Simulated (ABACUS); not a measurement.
# CdTe: single-point calculation at one volume of an equation of state (part 1 of 2)

System: CdTe (P6₃mc, 4 atoms in the cell).
Method: Kohn-Sham DFT of a periodic cell, LDA, PseudoDojo NC SR 0.4.1 LDA standard, no spin polarisation (ABACUS 3.10.1).

The structure derives from a Materials Project entry. It belongs to a series of runs on one base structure; here: volume scaled by 1.02.

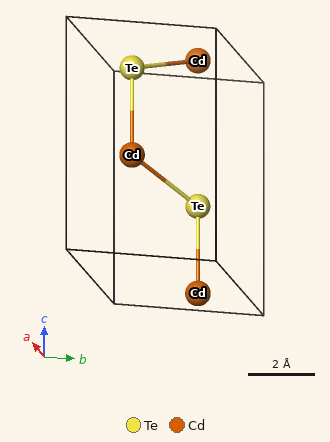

Figure 1. The input geometry (ball-and-stick view of the cell of the calculation, seen at an oblique angle). An atom can appear more than once, as a periodic image. Near neighbours in the periodic cell (some may lie outside the picture): Te has 4 Cd at 2.86 Å; Cd has 4 Te at 2.86 Å.

Input
```python
"""ABACUS run from a structure file: ASE reads it, the script writes STRU, KPT and INPUT."""
import re
import subprocess
import spglib
from ase import Atoms
from ase.io import read
from ase.units import Bohr

atoms = read("CdTe.cif")
cell, frac, numbers = spglib.standardize_cell((atoms.cell[:], atoms.get_scaled_positions(), atoms.numbers), to_primitive=True, symprec=1e-4)
atoms = Atoms(numbers=numbers, cell=cell, scaled_positions=frac, pbc=True)  # the primitive cell
atoms = atoms[(-atoms.numbers).argsort(kind="stable")]  # ABACUS lists atoms element by element
pseudo = {'Te': 'Te.upf', 'Cd': 'Cd.upf'}
orbital = {}
magmoms = None
kmesh = [6, 6, 3]
params = {
    'suffix': 'CdTe',
    'calculation': 'scf',
    'basis_type': 'pw',
    'pseudo_dir': './',
    'symmetry': 1,
    'dft_functional': 'pz',
    'ecutwfc': 103,
    'pseudo_rcut': 7,
    'nspin': 1,
    'nbands': 44,
    'ks_solver': 'dav',
    'smearing_method': 'fd',
    'smearing_sigma': 0.00367493,
    'scf_thr': 1e-08,
    'scf_nmax': 100,
    'mixing_type': 'broyden',
    'mixing_beta': 0.7,
    'cal_force': 1,
    'cal_stress': 1,
    'kpar': 4,
}

symbols = atoms.get_chemical_symbols()
elements = list(dict.fromkeys(symbols))
lines = ["ATOMIC_SPECIES"] + [f"{e} {atoms.get_masses()[symbols.index(e)]:.4f} {pseudo[e]}" for e in elements]
if orbital:
    lines += ["", "NUMERICAL_ORBITAL"] + [orbital[e] for e in elements]
lines += ["", "LATTICE_CONSTANT", f"{1 / Bohr:.10f}", "", "LATTICE_VECTORS"]
lines += [" ".join(f"{x:.10f}" for x in v) for v in atoms.cell]
lines += ["", "ATOMIC_POSITIONS", "Direct"]
for e in elements:
    lines += ["", e, "0.0", str(symbols.count(e))]
    for i, p in enumerate(atoms.get_scaled_positions(wrap=False)):
        if symbols[i] == e:
            mag = "" if magmoms is None else " mag " + " ".join(str(x) for x in (magmoms[i] if isinstance(magmoms[i], list) else [magmoms[i]]))
            lines.append(" ".join(f"{x:.10f}" for x in p) + " 1 1 1" + mag)
open("STRU", "w").write("\n".join(lines) + "\n")
open("KPT", "w").write("K_POINTS\n0\nGamma\n%d %d %d 0 0 0\n" % tuple(kmesh))
open("INPUT", "w").write("INPUT_PARAMETERS\n" + "".join(f"{k:<20s}{v}\n" for k, v in params.items()))

done = subprocess.run(['mpirun', '-np', '4', 'abacus'])
if done.returncode:
    raise SystemExit(done.returncode)
log = open("OUT.CdTe/running_scf.log").read()
print("final energy (eV):", re.findall(r"FINAL_ETOT_IS (\S+)", log))
```

File CdTe.cif
```
data_CdTe
_cell_length_a 4.66395194
_cell_length_b 4.66395194
_cell_length_c 7.65278088
_cell_angle_alpha 90.00000000
_cell_angle_beta 90.00000000
_cell_angle_gamma 120.00000000
_space_group_name_H-M_alt 'P6_3mc'
_space_group_name_Hall 'P 6c -2c'
_space_group_IT_number 186
loop_
_space_group_symop_operation_xyz
'x,y,z'
'x-y,x,z+1/2'
'-y,x-y,z'
'-x,-y,z+1/2'
'-x+y,-x,z'
'y,-x+y,z+1/2'
'y,x,z+1/2'
'x,x-y,z'
'x-y,-y,z+1/2'
'-y,-x,z'
'-x,-x+y,z+1/2'
'-x+y,y,z'
loop_
_atom_site_label
_atom_site_type_symbol
_atom_site_symmetry_multiplicity
_atom_site_Wyckoff_symbol
_atom_site_fract_x
_atom_site_fract_y
_atom_site_fract_z
_atom_site_occupancy
Te1 Te 2 b 0.6666666667 0.3333333333 0.8746354400 1
Cd1 Cd 2 b 0.6666666667 0.3333333333 0.5003645600 1
```

File INPUT
```
INPUT_PARAMETERS
suffix              CdTe
calculation         scf
basis_type          pw
pseudo_dir          ./
symmetry            1
dft_functional      pz
ecutwfc             103
pseudo_rcut         7
nspin               1
nbands              44
ks_solver           dav
smearing_method     fd
smearing_sigma      0.00367493
scf_thr             1e-08
scf_nmax            100
mixing_type         broyden
mixing_beta         0.7
cal_force           1
cal_stress          1
kpar                4
```

File STRU
```
ATOMIC_SPECIES
Te 127.6000 Te.upf
Cd 112.4140 Cd.upf

LATTICE_CONSTANT
1.8897261258

LATTICE_VECTORS
4.6639519400 0.0000000000 0.0000000000
-2.3319759700 4.0391008621 0.0000000000
0.0000000000 0.0000000000 7.6527808800

ATOMIC_POSITIONS
Direct

Te
0.0
2
0.6666666667 0.3333333333 0.8746354400 1 1 1
0.3333333333 0.6666666667 0.3746354400 1 1 1

Cd
0.0
2
0.6666666667 0.3333333333 0.5003645600 1 1 1
0.3333333333 0.6666666667 0.0003645600 1 1 1
```

File KPT
```
K_POINTS
0
Gamma
6 6 3 0 0 0
```

Machine: 4 threads of AMD EPYC (Zen 5), 32 GiB of memory available, shared host.

Launch command:
```bash
OMP_NUM_THREADS=1 python run_abacus.py > log
```

Log
```
ABACUS v3.10.1

               Atomic-orbital Based Ab-initio Computation at UStc

 ------------------------------------------------------------------------------------

 READING GENERAL INFORMATION
                           global_out_dir = OUT.CdTe/
                           global_in_card = INPUT
                               pseudo_dir = ./
                              orbital_dir =
                                    DSIZE = 4
                                    GSIZE = 1

 READING UNITCELL INFORMATION
                                    ntype = 2
                  lattice constant (Bohr) = 1.88973
              lattice constant (Angstrom) = 1

 READING ATOM TYPE 1
                               atom label = Te
                      L=0, number of zeta = 1
                      L=1, number of zeta = 1
                      L=2, number of zeta = 1
             number of atom for this type = 2

 READING ATOM TYPE 2
                               atom label = Cd
                      L=0, number of zeta = 1
                      L=1, number of zeta = 1
                      L=2, number of zeta = 1
             number of atom for this type = 2

                        TOTAL ATOM NUMBER = 4
DIRECT COORDINATES
    atom                   x                   y                   z     mag                  vx                  vy                  vz
taud_Te1            0.6666666667        0.3333333333        0.8746354400  0.0000        0.0000000000        0.0000000000        0.0000000000
taud_Te2            0.3333333333        0.6666666667        0.3746354400  0.0000        0.0000000000        0.0000000000        0.0000000000
taud_Cd1            0.6666666667        0.3333333333        0.5003645600  0.0000        0.0000000000        0.0000000000        0.0000000000
taud_Cd2            0.3333333333        0.6666666667        0.0003645600  0.0000        0.0000000000        0.0000000000        0.0000000000

                          Volume (Bohr^3) = 972.87
                             Volume (A^3) = 144.164

 Lattice vectors: (Cartesian coordinate: in unit of a_0)
             +4.66395                  +0                  +0
             -2.33198             +4.0391                  +0
                   +0                  +0            +7.65278
 Reciprocal vectors: (Cartesian coordinate: in unit of 2 pi/a_0)
             +0.21441            +0.12379                  -0
                   -0            +0.24758                  -0
                   +0                  -0           +0.130671
 The esolver type has been set to : ksdft_pw

                PAO radial cut off (Bohr) = 7

 Read in pseudopotential file is Te.upf
                     pseudopotential type = NC
          exchange-correlation functional = SLAPWNOGXNOGC
                 nonlocal core correction = 1
                        valence electrons = 16
                                     lmax = 2
                           number of zeta = 3
                     number of projectors = 6
                           L of projector = 0
                           L of projector = 0
                           L of projector = 1
                           L of projector = 1
                           L of projector = 2
                           L of projector = 2
 XC functional updated to : pz
          exchange-correlation functional = PZ
                PAO radial cut off (Bohr) = 7

 Read in pseudopotential file is Cd.upf
                     pseudopotential type = NC
          exchange-correlation functional = SLAPWNOGXNOGC
                 nonlocal core correction = 1
                        valence electrons = 20
                                     lmax = 2
                           number of zeta = 4
                     number of projectors = 6
                           L of projector = 0
                           L of projector = 0
                           L of projector = 1
                           L of projector = 1
                           L of projector = 2
                           L of projector = 2
 XC functional updated to : pz
          exchange-correlation functional = PZ
     initial pseudo atomic orbital number = 38

 SETUP THE ELECTRONS NUMBER
            electron number of element Te = 16
      total electron number of element Te = 32
            electron number of element Cd = 20
      total electron number of element Cd = 40
            AUTOSET number of electrons:  = 72
                           occupied bands = 36
                                   NBANDS = 44
                                   NLOCAL = 36

%%%%%%%%%%%%%%%%%%%%%%%%%%%%%%%%%%%%%%%%%%%%%%%%%%%%%%%%%%%%%%%%%%%%%%%%%%%%%%%%%%%%%%%%%%%%%%%%%%%%%%%%%%
 Warning: the number of valence electrons in pseudopotential > 6 for Te: [Kr] 4d10 5s2 5p4
 Warning: the number of valence electrons in pseudopotential > 12 for Cd: [Kr] 4d10 5s2
 Pseudopotentials with additional electrons can yield (more) accurate outcomes, but may be less efficient.
 If you're confident that your chosen pseudopotential is appropriate, you can safely ignore this warning.
%%%%%%%%%%%%%%%%%%%%%%%%%%%%%%%%%%%%%%%%%%%%%%%%%%%%%%%%%%%%%%%%%%%%%%%%%%%%%%%%%%%%%%%%%%%%%%%%%%%%%%%%%%

 SETUP THE PLANE WAVE BASIS
 energy cutoff for charge/potential (unit:Ry) = 412
            fft grid for charge/potential = [ 60, 60, 96 ]
                        fft grid division = [ 1, 1, 1 ]
        big fft grid for charge/potential = [ 60, 60, 96 ]
                                     nbxx = 345600
                                     nrxx = 345600

 SETUP PLANE WAVES FOR CHARGE/POTENTIAL
                    number of plane waves = 137553
                         number of sticks = 2221

 PARALLEL PW FOR CHARGE/POTENTIAL
     PROC   COLUMNS(POT)             PW
        1           2221         137553
 --------------- sum -------------------
        1           2221         137553
                            number of |g| = 5791
                                  max |g| = 37.2656
                                  min |g| = 0

----------- Double Check Mixing Parameters Begin ------------
mixing_type: broyden
mixing_beta: 0.7
mixing_gg0: 1
mixing_gg0_min: 0.1
mixing_ndim: 8
----------- Double Check Mixing Parameters End ------------

 LATTICE VECTORS: (CARTESIAN COORDINATE: IN UNIT OF A0)
             +4.66395                  +0                  +0
             -2.33198             +4.0391                  +0
                   +0                  +0            +7.65278
                       right hand lattice = 1
                                   NORM_A = 4.66395
                                   NORM_B = 4.66395
                                   NORM_C = 7.65278
                           ALPHA (DEGREE) = 90
                           BETA  (DEGREE) = 90
                           GAMMA (DEGREE) = 120

 The lattice vectors have been changed (STRU_SIMPLE.cif)

(for optimal symmetric configuration:)
                             BRAVAIS TYPE = 4
                     BRAVAIS LATTICE NAME = 04. Hexagonal cell
                                    ibrav = 4
                                    IBRAV = 4
                                  BRAVAIS = HEXAGONAL CELL
                       LATTICE CONSTANT A = 4.66395
                                C/A RATIO = 1.64084
Original cell was already a primitive cell.
                        ROTATION MATRICES = 24
              PURE POINT GROUP OPERATIONS = 6
                   SPACE GROUP OPERATIONS = 12
                                       C2 = 0
                                       C3 = 2
                                       C4 = 0
                                       C6 = 0
                                       S1 = 3
                                       S3 = 0
                                       S4 = 0
                                       S6 = 0
                              POINT GROUP = C_3v
                                       C2 = 1
                                       C3 = 2
                                       C4 = 0
                                       C6 = 2
                                       S1 = 6
                                       S3 = 0
                                       S4 = 0
                                       S6 = 0
               POINT GROUP IN SPACE GROUP = C_6v

 SETUP K-POINTS
                                    nspin = 1
                   Input type of k points = Monkhorst-Pack(Gamma)
                                   nkstot = 108
                       right hand lattice = 1
(for reciprocal lattice: )
                             BRAVAIS TYPE = 4
                     BRAVAIS LATTICE NAME = 04. Hexagonal cell
                                    ibrav = 4
                       right hand lattice = 1
(for k-lattice: )
                             BRAVAIS TYPE = 4
                     BRAVAIS LATTICE NAME = 04. Hexagonal cell
                                    ibrav = 4
                       right hand lattice = 1
                        ROTATION MATRICES = 24
                               nkstot_ibz = 14
K-POINTS REDUCTION ACCORDING TO SYMMETRY
     IBZ    DIRECT_X    DIRECT_Y    DIRECT_Z  WEIGHT  ibz2bz
       1  0.00000000  0.00000000  0.00000000  0.0093       0
       2 -0.16666667  0.16666667  0.00000000  0.0556       1
       3 -0.33333333  0.33333333  0.00000000  0.0556       2
       4  0.50000000  0.50000000  0.00000000  0.0278       3
       5 -0.16666667  0.33333333  0.00000000  0.0556       7
       6  0.50000000  0.33333333  0.00000000  0.1111       8
       7  0.33333333  0.33333333  0.00000000  0.0185      14
       8  0.00000000  0.00000000  0.33333333  0.0185      36
       9 -0.16666667  0.16666667  0.33333333  0.1111      37
      10 -0.33333333  0.33333333  0.33333333  0.1111      38
      11  0.50000000  0.50000000  0.33333333  0.0556      39
      12 -0.16666667  0.33333333  0.33333333  0.1111      43
      13  0.50000000  0.33333333  0.33333333  0.2222      44
      14  0.33333333  0.33333333  0.33333333  0.0370      50

                               nkstot now = 14
[... K-POINTS DIRECT COORDINATES: 14 rows ...]

           k-point number in this process = 4
       minimum distributed K point number = 3
[... stars of the k points ...]

[... K-POINTS CARTESIAN COORDINATES: 4 rows ...]

[... K-POINTS DIRECT COORDINATES: 4 rows ...]

 SETUP PLANE WAVES FOR WAVE FUNCTIONS
     energy cutoff for wavefunc (unit:Ry) = 103
              fft grid for wave functions = [ 60, 60, 96 ]
                    number of plane waves = 21109
                         number of sticks = 637

 PARALLEL PW FOR WAVE FUNCTIONS
     PROC   COLUMNS(POT)             PW
        1            637          21109
 --------------- sum -------------------
        1            637          21109

 SETUP NONLOCAL PSEUDOPOTENTIALS IN PLANE WAVE BASIS
 Te non-local projectors:
 projector 1 L=0
 projector 2 L=0
 projector 3 L=1
 projector 4 L=1
 projector 5 L=2
 projector 6 L=2
 Cd non-local projectors:
 projector 1 L=0
 projector 2 L=0
 projector 3 L=1
 projector 4 L=1
 projector 5 L=2
 projector 6 L=2
      TOTAL NUMBER OF NONLOCAL PROJECTORS = 72

 Init Non-Local PseudoPotential table :
 Init Non-Local-Pseudopotential done.

                                     npwx = 17225

 Make real space PAO into reciprocal space.
       max mesh points in Pseudopotential = 701
     dq(describe PAO in reciprocal space) = 0.01
                                    max q = 1222

 number of pseudo atomic orbitals for Te is 3
WARNING: norm of atomic wavefunction # 2 of atomic type Te is 0.999978, renormalized
WARNING: norm of atomic wavefunction # 3 of atomic type Te is 0.99879, renormalized

 number of pseudo atomic orbitals for Cd is 4
WARNING: norm of atomic wavefunction # 3 of atomic type Cd is 0.999996, renormalized
WARNING: norm of atomic wavefunction # 4 of atomic type Cd is 0.997898, renormalized

 -------------------------------------------
 SELF-CONSISTENT
 -------------------------------------------

                                 init_chg = atomic

 PW ALGORITHM --------------- ION=   1  ELEC=   1--------------------------------

 Notice: Threshold on eigenvalues was too large.
 hsover_error=0.72 > DRHO=0.10573
 Origin diag ethr = 0.01
 New diag ethr = 0.000146848

 Density error is 0.106549890244
                          Error Threshold = 0.000146847592694
```
